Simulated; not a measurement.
# C9H16: a spread of methods and bases

Aim: run C9H16 under a spread of inputs, and see what each costs and gives.

The runs use an electronic-structure code, Gaussian basis; the settings change from run to run.

### 1 The geometry

An earlier PBE0-D4 in a triple-zeta def2 set relaxation fixed the geometry.

SMILES `C#CCCCCCCC`, 25 atoms, charge 0, spin multiplicity 1.

Atoms are counted from 1 here; the program's logs count them from 0.

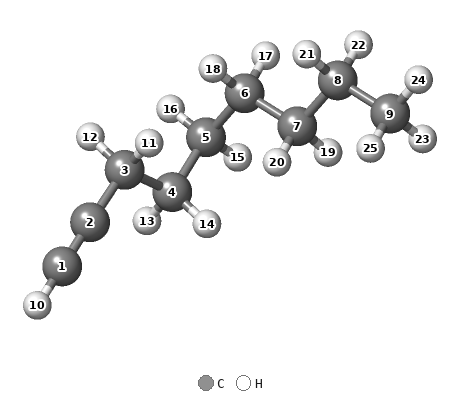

The geometry (carbon grey, hydrogen white); atoms are numbered from 1 in the order of the file.

### 2 B3LYP5/6-31++G**

Options: charge +1, multiplicity 2, coordinates scaled by 0.92, finite nuclei.

in.yaml

```yaml
crystal:
  periodic: [false, false, false]
  atoms:
    - {symbol: C, position_ang: [-3.259834, 2.189607, -1.612105]}
    - {symbol: C, position_ang: [-2.333024, 2.036284, -1.030928]}
    - {symbol: C, position_ang: [-1.198177, 1.842389, -0.353222]}
    - {symbol: C, position_ang: [-0.144985, 1.395037, -1.171882]}
    - {symbol: C, position_ang: [1.069098, 1.260044, -0.485448]}
    - {symbol: C, position_ang: [1.057823, 0.357686, 0.588069]}
    - {symbol: C, position_ang: [0.717209, -0.952588, 0.238111]}
    - {symbol: C, position_ang: [0.798689, -1.845871, 1.310728]}
    - {symbol: C, position_ang: [0.454838, -3.153918, 0.960520]}
    - {symbol: H, position_ang: [-4.083874, 2.327602, -2.122000]}
    - {symbol: H, position_ang: [-1.371600, 1.179010, 0.384695]}
    - {symbol: H, position_ang: [-0.932419, 2.703694, 0.099462]}
    - {symbol: H, position_ang: [-0.028003, 2.047581, -1.928518]}
    - {symbol: H, position_ang: [-0.410941, 0.522251, -1.595777]}
    - {symbol: H, position_ang: [1.775116, 0.972438, -1.145128]}
    - {symbol: H, position_ang: [1.356307, 2.166006, -0.147859]}
    - {symbol: H, position_ang: [1.972983, 0.354820, 1.011198]}
    - {symbol: H, position_ang: [0.430515, 0.683119, 1.307925]}
    - {symbol: H, position_ang: [1.322791, -1.267716, -0.506147]}
    - {symbol: H, position_ang: [-0.218403, -0.979518, -0.137817]}
    - {symbol: H, position_ang: [0.197492, -1.524889, 2.054316]}
    - {symbol: H, position_ang: [1.734973, -1.829361, 1.685147]}
    - {symbol: H, position_ang: [1.061007, -3.506711, 0.239047]}
    - {symbol: H, position_ang: [0.520178, -3.777381, 1.745983]}
    - {symbol: H, position_ang: [-0.487788, -3.199615, 0.611628]}
basis:
  gaussian: {orbitals: "6-31++G**", nuclear_model: gaussian}
total_charge: 1
magnetization: {spin_polarized: true, initial_magnetization: 1}
hamiltonian: {xc: {name: B3LYP5}}
output: {forces: true}
```

Started as:

```console
dft run in.yaml --threads 4 --pin off --events-out ev --progress --plain --max-ram 66560MiB --backend cpu
```

The program printed, cut to the lines that bear on the results:

```text
Functional definition: B3LYP5
  name "B3LYP5"
  cite "Stephens, Devlin, Chabalowski & Frisch, J. Phys. Chem. 98, 11623 (1994) doi:10.1021/j100096a001"
  cite "Becke, Phys. Rev. A 38, 3098 (1988) doi:10.1103/PhysRevA.38.3098"
  cite "Lee, Yang & Parr, Phys. Rev. B 37, 785 (1988) doi:10.1103/PhysRevB.37.785"
  cite "Vosko, Wilk & Nusair, Can. J. Phys. 58, 1200 (1980) doi:10.1139/p80-159"
[...]
2385 factors; integrals over basis functions are off by at most 1.5e-3 eV
[...]
mean field -9571.32175219 eV, -351.7395867183 hartree, gradient 5.0e-7 eV, S^2 0.752229; 10 other end points of the search recorded, 0 dependent functions left out
[...]
reference -9571.32220372 eV, -351.7396033114 hartree; 35, 34 occupied and 232, 233 virtual orbitals, 2385 factors
Total energy: -9571.32220372 eV, -351.7396033114 hartree
Atom 0 at    -3.259834     2.189607    -1.612105 Å, force   -11.092448     1.800980    -6.914474 eV/Å
Atom 1 at    -2.333024     2.036284    -1.030928 Å, force    10.607025    -1.819402     6.841790 eV/Å
Atom 2 at    -1.198177     1.842389    -0.353222 Å, force    -0.676021     1.522241     1.141448 eV/Å
Atom 3 at    -0.144985     1.395037    -1.171882 Å, force     0.684432    -0.757677    -1.944148 eV/Å
Atom 4 at     1.069098     1.260044    -0.485448 Å, force     0.166663     0.903456     0.589544 eV/Å
Atom 5 at     1.057823     0.357686     0.588069 Å, force     0.645981    -0.194881    -0.144578 eV/Å
[...]
Atom 9 at    -4.083874     2.327602    -2.122000 Å, force    -3.957931     0.665225    -2.444688 eV/Å
Atom 10 at    -1.371600     1.179010     0.384695 Å, force    -0.575251    -2.875058     3.045205 eV/Å
Atom 11 at    -0.932419     2.703694     0.099462 Å, force     0.938390     3.299002     1.934545 eV/Å
Atom 12 at    -0.028003     2.047581    -1.928518 Å, force     0.259910     2.522659    -3.033723 eV/Å
Atom 13 at    -0.410941     0.522251    -1.595777 Å, force    -0.823247    -3.394670    -1.939331 eV/Å
Atom 14 at     1.775116     0.972438    -1.145128 Å, force     2.710734    -1.258026    -2.717178 eV/Å
Atom 15 at     1.356307     2.166006    -0.147859 Å, force     1.111231     3.523866     1.269932 eV/Å
Atom 16 at     1.972983     0.354820     1.011198 Å, force     3.441387    -0.027198     2.073213 eV/Å
Atom 17 at     0.430515     0.683119     1.307925 Å, force    -2.344112     1.723524     3.108317 eV/Å
Atom 18 at     1.322791    -1.267716    -0.506147 Å, force     2.212979    -1.495049    -3.002252 eV/Å
Atom 19 at    -0.218403    -0.979518    -0.137817 Å, force    -3.623081    -0.117258    -1.835808 eV/Å
Atom 20 at     0.197492    -1.524889     2.054316 Å, force    -2.235546     1.411270     3.029575 eV/Å
Atom 21 at     1.734973    -1.829361     1.685147 Å, force     3.577242     0.017573     1.711422 eV/Å
Atom 22 at     1.061007    -3.506711     0.239047 Å, force     2.319424    -1.646468    -2.780579 eV/Å
Atom 23 at     0.520178    -3.777381     1.745983 Å, force     0.296748    -2.569016     3.051717 eV/Å
Atom 24 at    -0.487788    -3.199615     0.611628 Å, force    -3.681207    -0.327409    -1.395353 eV/Å
Dipole moment:    -0.631860     0.747162    -0.380471 e Å
```

It took 2.1 min on 4 threads of AMD EPYC 7R13, shared host; peak memory 1.6 GiB.

Largest force 13.195 eV/Å, ⟨S²⟩ 0.752.

### 3 RPBE/cc-pVDZ

This run has atoms shaken by 0.08 Å, D3(BJ) dispersion.

in.yaml

```yaml
crystal:
  periodic: [false, false, false]
  atoms:
    - {symbol: C, position_ang: [-3.619615, 2.417635, -1.825472]}
    - {symbol: C, position_ang: [-2.324928, 2.203774, -1.193670]}
    - {symbol: C, position_ang: [-1.390240, 2.057365, -0.343703]}
    - {symbol: C, position_ang: [-0.223367, 1.511248, -1.432084]}
    - {symbol: C, position_ang: [1.177344, 1.257244, -0.489406]}
    - {symbol: C, position_ang: [1.118087, 0.387495, 0.547862]}
    - {symbol: C, position_ang: [0.754398, -1.102300, 0.229025]}
    - {symbol: C, position_ang: [0.821683, -1.853232, 1.487513]}
    - {symbol: C, position_ang: [0.543699, -3.544583, 1.065580]}
    - {symbol: H, position_ang: [-4.336782, 2.481054, -2.341597]}
    - {symbol: H, position_ang: [-1.693111, 1.178863, 0.381139]}
    - {symbol: H, position_ang: [-1.008619, 2.987344, 0.173667]}
    - {symbol: H, position_ang: [-0.062441, 2.206296, -2.060004]}
    - {symbol: H, position_ang: [-0.466509, 0.474638, -1.874313]}
    - {symbol: H, position_ang: [1.935394, 1.108072, -1.284041]}
    - {symbol: H, position_ang: [1.371600, 2.367126, -0.207574]}
    - {symbol: H, position_ang: [2.225311, 0.353344, 1.302146]}
    - {symbol: H, position_ang: [0.472211, 0.657157, 1.301769]}
    - {symbol: H, position_ang: [1.484484, -1.382580, -0.593572]}
    - {symbol: H, position_ang: [-0.085428, -1.002532, -0.043865]}
    - {symbol: H, position_ang: [0.238391, -1.802061, 2.271175]}
    - {symbol: H, position_ang: [1.866340, -2.045301, 1.842198]}
    - {symbol: H, position_ang: [1.201750, -3.864037, 0.290116]}
    - {symbol: H, position_ang: [0.530692, -4.149372, 1.757046]}
    - {symbol: H, position_ang: [-0.369897, -3.591390, 0.781124]}
basis:
  gaussian: {orbitals: cc-pVDZ}
hamiltonian: {xc: {name: RPBE}, dispersion: d3bj}
output: {forces: true}
```

Same command.

The program printed, cut to the lines that bear on the results:

```text
Functional definition: RPBE
  name "RPBE"
  cite "Hammer, Hansen & Nørskov, Phys. Rev. B 59, 7413 (1999) doi:10.1103/PhysRevB.59.7413"
  cite "Perdew, Burke & Ernzerhof, Phys. Rev. Lett. 77, 3865 (1996) doi:10.1103/PhysRevLett.77.3865"
[...]
2548 factors; their error is unknown
[...]
mean field -9583.35965128 eV, -352.1819713501 hartree, gradient 4.5e-5 eV, S^2 0.000000; 0 other end points of the search recorded, 0 dependent functions left out
[...]
reference -9583.35969638 eV, -352.1819730073 hartree; 35, 35 occupied and 171, 171 virtual orbitals, 2548 factors
Total energy: -9585.88860929 eV, -352.2749088429 hartree
Atom 0 at    -3.619615     2.417635    -1.825472 Å, force    21.134664    -2.603512    13.238385 eV/Å
Atom 1 at    -2.324928     2.203774    -1.193670 Å, force   -18.875074     3.621134   -10.931224 eV/Å
[...]
Atom 15 at     1.371600     2.367126    -0.207574 Å, force    -0.002296    -1.287711     0.162066 eV/Å
Atom 16 at     2.225311     0.353344     1.302146 Å, force    -2.382299     0.183280    -2.164305 eV/Å
Atom 17 at     0.472211     0.657157     1.301769 Å, force    -2.210000     1.149258     2.210987 eV/Å
Atom 18 at     1.484484    -1.382580    -0.593572 Å, force    -0.779578    -0.490146     0.750563 eV/Å
Atom 19 at    -0.085428    -1.002532    -0.043865 Å, force   -12.848180     0.696243    -4.804102 eV/Å
Atom 20 at     0.238391    -1.802061     2.271175 Å, force    -3.893214     1.508008     4.351317 eV/Å
Atom 21 at     1.866340    -2.045301     1.842198 Å, force    -0.186866     0.935044     0.059505 eV/Å
Atom 22 at     1.201750    -3.864037     0.290116 Å, force     0.926117    -0.189931    -1.032570 eV/Å
Atom 23 at     0.530692    -4.149372     1.757046 Å, force     0.837500    -6.577187     8.674509 eV/Å
Atom 24 at    -0.369897    -3.591390     0.781124 Å, force    -7.157121     0.000116    -3.018173 eV/Å
Dipole moment:     0.263894    -0.115966     0.128626 e Å
```

It took 4.3 s on 4 threads of AMD EPYC 7R13, shared host.

Largest force 25.074 eV/Å, dipole 1.52 D.

### 4 rPW86-PBE/6-31G*

This run has density fitting with def2-universal-jkfit, D3(BJ) with three-body dispersion.

in.yaml

```yaml
crystal:
  periodic: [false, false, false]
  atoms:
    - {symbol: C, position_ang: [-3.543298, 2.380007, -1.752288]}
    - {symbol: C, position_ang: [-2.535896, 2.213353, -1.120574]}
    - {symbol: C, position_ang: [-1.302366, 2.002597, -0.383937]}
    - {symbol: C, position_ang: [-0.157592, 1.516344, -1.273784]}
    - {symbol: C, position_ang: [1.162063, 1.369613, -0.527661]}
    - {symbol: C, position_ang: [1.149808, 0.388789, 0.639206]}
    - {symbol: C, position_ang: [0.779575, -1.035422, 0.258816]}
    - {symbol: C, position_ang: [0.868140, -2.006382, 1.424705]}
    - {symbol: C, position_ang: [0.494389, -3.428172, 1.044043]}
    - {symbol: H, position_ang: [-4.438993, 2.530002, -2.306522]}
    - {symbol: H, position_ang: [-1.490870, 1.281533, 0.418146]}
    - {symbol: H, position_ang: [-1.013499, 2.938798, 0.108111]}
    - {symbol: H, position_ang: [-0.030438, 2.225631, -2.096216]}
    - {symbol: H, position_ang: [-0.446675, 0.567665, -1.734541]}
    - {symbol: H, position_ang: [1.929474, 1.056998, -1.244704]}
    - {symbol: H, position_ang: [1.474247, 2.354354, -0.160716]}
    - {symbol: H, position_ang: [2.144547, 0.385673, 1.099128]}
    - {symbol: H, position_ang: [0.467952, 0.742520, 1.421658]}
    - {symbol: H, position_ang: [1.437816, -1.377952, -0.550159]}
    - {symbol: H, position_ang: [-0.237394, -1.064694, -0.149802]}
    - {symbol: H, position_ang: [0.214665, -1.657488, 2.232952]}
    - {symbol: H, position_ang: [1.885841, -1.988436, 1.831681]}
    - {symbol: H, position_ang: [1.153269, -3.811642, 0.259834]}
    - {symbol: H, position_ang: [0.565411, -4.105849, 1.897807]}
    - {symbol: H, position_ang: [-0.530204, -3.477843, 0.664814]}
basis:
  gaussian: {orbitals: "6-31G*", fitting: {mean_field: def2-universal-jkfit}}
hamiltonian: {xc: {name: rPW86-PBE}, dispersion: d3bjatm}
```

Launched as before.

The program printed:

```text
Functional definition: rPW86-PBE
  name "rPW86-PBE"
  cite "Murray, Lee & Langreth, J. Chem. Theory Comput. 5, 2754 (2009) doi:10.1021/ct900365q"
  cite "Perdew, Burke & Ernzerhof, Phys. Rev. Lett. 77, 3865 (1996) doi:10.1103/PhysRevLett.77.3865"
  parent pbe
  exchange = rpw86_x
  correlation = pbe_c
963 factors; integrals over basis functions are off by at most 8.6e-2 eV
mean field evaluation 1: about -9593.8041 eV, gradient 9.0e1 eV
mean field evaluation 2: about -9573.9292 eV, gradient 1.2e2 eV
mean field evaluation 4: about -9614.2120 eV, gradient 1.6e1 eV
mean field evaluation 8: about -9614.8124 eV, gradient 2.6e-1 eV
mean field evaluation 16: about -9614.8125 eV, gradient 4.2e-5 eV
mean field -9614.81254756 eV, -353.3378439688 hartree, gradient 4.2e-5 eV, S^2 0.000000; 0 other end points of the search recorded, 0 dependent functions left out
reference -9614.81266701 eV, -353.3378483587 hartree; 35, 35 occupied and 132, 132 virtual orbitals, 963 factors
Total energy: -9615.41287383 eV, -353.3599055524 hartree
```

It took 4.5 s on 4 threads of AMD EPYC 7R13, shared host.

### 5 PBE-QIDH/def2-mTZVP

Options: multiplicity 3, the search for lower states set to light.

in.yaml: that of step 4 with these lines changed.

```diff
@@ -29,3 +29,5 @@
 basis:
-  gaussian: {orbitals: "6-31G*", fitting: {mean_field: def2-universal-jkfit}}
-hamiltonian: {xc: {name: rPW86-PBE}, dispersion: d3bjatm}
+  gaussian: {orbitals: def2-mTZVP}
+magnetization: {spin_polarized: true, initial_magnetization: 2}
+hamiltonian: {xc: {name: PBE-QIDH}}
+scf: {lower_state_search: light}
```

Launched as before.

The program printed, cut to the lines that bear on the results:

```text
Functional definition: PBE-QIDH
  name "PBE-QIDH"
  cite "Brémond, Sancho-García, Pérez-Jiménez & Adamo, J. Chem. Phys. 141, 031101 (2014) doi:10.1063/1.4890314"
  cite "Perdew, Burke & Ernzerhof, Phys. Rev. Lett. 77, 3865 (1996) doi:10.1103/PhysRevLett.77.3865"
[...]
2165 factors; integrals over basis functions are off by at most 1.0e-3 eV
[...]
mean field -9561.03242847 eV, -351.3614610455 hartree, gradient 2.1e-6 eV, S^2 2.012856; 4 other end points of the search recorded, 0 dependent functions left out
9 core orbitals not correlated: weight in the atoms' cores, before any rotation towards them, 1.000 or more for the frozen orbitals, at most 0.000 for the correlated occupied ones
reference -9561.03244843 eV, -351.3614617794 hartree; 27, 25 occupied and 183, 185 virtual orbitals, 2165 factors
second order -35.94335786 eV of doubles, -0.00000000 eV of singles
Total energy: -9573.01356772 eV, -351.8017597921 hartree
```

Run time: 70 s. Hardware: 4 threads of AMD EPYC 7R13, shared host.

⟨S²⟩ 2.013.

### 6 PBE0-DH/6-31++G**

Set apart from the defaults: charge +1, multiplicity 2, atoms shaken by 0.15 Å.

in.yaml

```yaml
crystal:
  periodic: [false, false, false]
  atoms:
    - {symbol: C, position_ang: [-3.563083, 2.093014, -1.831149]}
    - {symbol: C, position_ang: [-2.562691, 2.236477, -1.156515]}
    - {symbol: C, position_ang: [-1.330337, 1.802126, -0.543295]}
    - {symbol: C, position_ang: [-0.124310, 1.392465, -1.089573]}
    - {symbol: C, position_ang: [1.214267, 1.523013, -0.547105]}
    - {symbol: C, position_ang: [1.047602, 0.251799, 0.499557]}
    - {symbol: C, position_ang: [0.797716, -1.325434, 0.217166]}
    - {symbol: C, position_ang: [0.995676, -2.259253, 1.416989]}
    - {symbol: C, position_ang: [0.347810, -3.465756, 0.864404]}
    - {symbol: H, position_ang: [-4.236004, 2.671694, -2.259452]}
    - {symbol: H, position_ang: [-1.551858, 1.559555, 0.546895]}
    - {symbol: H, position_ang: [-1.132210, 2.936623, 0.128527]}
    - {symbol: H, position_ang: [-0.189980, 2.301673, -2.285437]}
    - {symbol: H, position_ang: [-0.648873, 0.601370, -1.676997]}
    - {symbol: H, position_ang: [1.855524, 1.191483, -1.333121]}
    - {symbol: H, position_ang: [1.346303, 2.427871, -0.096365]}
    - {symbol: H, position_ang: [2.337925, 0.461701, 1.041677]}
    - {symbol: H, position_ang: [0.358386, 0.596955, 1.543555]}
    - {symbol: H, position_ang: [1.177209, -1.454182, -0.708379]}
    - {symbol: H, position_ang: [-0.209753, -0.750660, -0.587791]}
    - {symbol: H, position_ang: [-0.320345, -1.545527, 2.021468]}
    - {symbol: H, position_ang: [1.892149, -1.904366, 1.859355]}
    - {symbol: H, position_ang: [1.096784, -3.642821, 0.129142]}
    - {symbol: H, position_ang: [0.823902, -3.974615, 1.972130]}
    - {symbol: H, position_ang: [-0.620379, -3.341584, 0.636896]}
basis:
  gaussian: {orbitals: "6-31++G**"}
total_charge: 1
magnetization: {spin_polarized: true, initial_magnetization: 1}
hamiltonian: {xc: {name: PBE0-DH}}
```

Launched as before.

The program printed, cut to the lines that bear on the results:

```text
Functional definition: PBE0-DH
  name "PBE0-DH"
  cite "Brémond & Adamo, J. Chem. Phys. 135, 024106 (2011) doi:10.1063/1.3604569"
  cite "Perdew, Burke & Ernzerhof, Phys. Rev. Lett. 77, 3865 (1996) doi:10.1103/PhysRevLett.77.3865"
[...]
2433 factors; integrals over basis functions are off by at most 1.2e-3 eV
[...]
mean field -9551.78928231 eV, -351.0217816896 hartree, gradient 8.2e-6 eV, S^2 0.802630; 8 other end points of the search recorded, 0 dependent functions left out
9 core orbitals not correlated: weight in the atoms' cores, before any rotation towards them, 1.000 or more for the frozen orbitals, at most 0.000 for the correlated occupied ones
reference -9551.78935722 eV, -351.0217844423 hartree; 26, 25 occupied and 232, 233 virtual orbitals, 2433 factors
second order -45.89657928 eV of doubles, -0.00000000 eV of singles
Total energy: -9557.52642963 eV, -351.2326179647 hartree
```

Run time: 84 s. Hardware: 4 threads of AMD EPYC 7R13, shared host; peak memory 1.6 GiB.

⟨S²⟩ 0.803.

### 7 B3LYP/def2-SVPD

Set apart from the defaults: charge -1, multiplicity 2, atoms shaken by 0.03 Å.

in.yaml

```yaml
crystal:
  periodic: [false, false, false]
  atoms:
    - {symbol: C, position_ang: [-3.516281, 2.320530, -1.759249]}
    - {symbol: C, position_ang: [-2.517885, 2.222130, -1.133518]}
    - {symbol: C, position_ang: [-1.274420, 2.005586, -0.366397]}
    - {symbol: C, position_ang: [-0.137866, 1.521124, -1.258145]}
    - {symbol: C, position_ang: [1.158735, 1.348192, -0.578368]}
    - {symbol: C, position_ang: [1.204159, 0.328158, 0.638567]}
    - {symbol: C, position_ang: [0.850205, -0.968131, 0.276364]}
    - {symbol: C, position_ang: [0.853093, -1.956848, 1.448630]}
    - {symbol: C, position_ang: [0.534226, -3.442476, 1.050326]}
    - {symbol: H, position_ang: [-4.433417, 2.499122, -2.298958]}
    - {symbol: H, position_ang: [-1.409857, 1.250501, 0.427909]}
    - {symbol: H, position_ang: [-1.027854, 2.910517, 0.092642]}
    - {symbol: H, position_ang: [-0.017839, 2.198476, -2.125133]}
    - {symbol: H, position_ang: [-0.445753, 0.600045, -1.720472]}
    - {symbol: H, position_ang: [1.902611, 1.075399, -1.213706]}
    - {symbol: H, position_ang: [1.506577, 2.357465, -0.137834]}
    - {symbol: H, position_ang: [2.186068, 0.420189, 1.057778]}
    - {symbol: H, position_ang: [0.486657, 0.784414, 1.423199]}
    - {symbol: H, position_ang: [1.448318, -1.389074, -0.572195]}
    - {symbol: H, position_ang: [-0.240804, -1.025423, -0.152285]}
    - {symbol: H, position_ang: [0.222391, -1.604412, 2.216851]}
    - {symbol: H, position_ang: [1.868081, -2.019410, 1.839282]}
    - {symbol: H, position_ang: [1.155457, -3.835153, 0.229837]}
    - {symbol: H, position_ang: [0.534157, -4.116325, 1.927591]}
    - {symbol: H, position_ang: [-0.554644, -3.536517, 0.653594]}
basis:
  gaussian: {orbitals: def2-SVPD}
total_charge: -1
magnetization: {spin_polarized: true, initial_magnetization: 1}
hamiltonian: {xc: {name: B3LYP}}
output: {forces: true}
```

Started as:

```console
dft run in.yaml --threads 4 --pin off --events-out ev --progress --plain --max-ram 66560MiB --backend cuda --devices 0, --max-vram 37GiB
```

The program printed, cut to the lines that bear on the results:

```text
Functional definition: B3LYP
  name "B3LYP"
  cite "Stephens, Devlin, Chabalowski & Frisch, J. Phys. Chem. 98, 11623 (1994) doi:10.1021/j100096a001"
  cite "Becke, Phys. Rev. A 38, 3098 (1988) doi:10.1103/PhysRevA.38.3098"
  cite "Lee, Yang & Parr, Phys. Rev. B 37, 785 (1988) doi:10.1103/PhysRevB.37.785"
  cite "Vosko, Wilk & Nusair, Can. J. Phys. 58, 1200 (1980) doi:10.1139/p80-159"
[...]
2545 factors; their error is unknown
[...]
mean field -9584.03036185 eV, -352.2066195088 hartree, gradient 1.5e-5 eV, S^2 0.750174; 10 other end points of the search recorded, 0 dependent functions left out
[...]
reference -9584.03077011 eV, -352.2066345123 hartree; 36, 35 occupied and 272, 273 virtual orbitals, 2545 factors
Total energy: -9584.03077011 eV, -352.2066345123 hartree
Atom 0 at    -3.516281     2.320530    -1.759249 Å, force    -3.551815     0.558271    -1.992399 eV/Å
[...]
Atom 15 at     1.506577     2.357465    -0.137834 Å, force    -0.446285    -0.995890    -0.555544 eV/Å
Atom 16 at     2.186068     0.420189     1.057778 Å, force     1.030199    -0.111056     0.494639 eV/Å
Atom 17 at     0.486657     0.784414     1.423199 Å, force     0.878595    -0.830752    -0.685405 eV/Å
Atom 18 at     1.448318    -1.389074    -0.572195 Å, force    -0.017917     0.292427     0.452363 eV/Å
Atom 19 at    -0.240804    -1.025423    -0.152285 Å, force     1.506019     0.288671     0.606632 eV/Å
Atom 20 at     0.222391    -1.604412     2.216851 Å, force    -1.105359     0.407656     1.213892 eV/Å
Atom 21 at     1.868081    -2.019410     1.839282 Å, force     0.468946     0.315378     0.421082 eV/Å
Atom 22 at     1.155457    -3.835153     0.229837 Å, force     0.303534     0.102704     0.252932 eV/Å
Atom 23 at     0.534157    -4.116325     1.927591 Å, force     0.388326     0.050050    -0.089992 eV/Å
Atom 24 at    -0.554644    -3.536517     0.653594 Å, force     1.328328     0.306589     0.442864 eV/Å
Dipole moment:     0.387226     0.196270    -0.220591 e Å
```

It took 23 s on 1 × H100 (card shared with other runs) with 4 threads of AMD EPYC 7R13, shared host.

Largest force 6.312 eV/Å, ⟨S²⟩ 0.750.

[end of part 1 of 2]
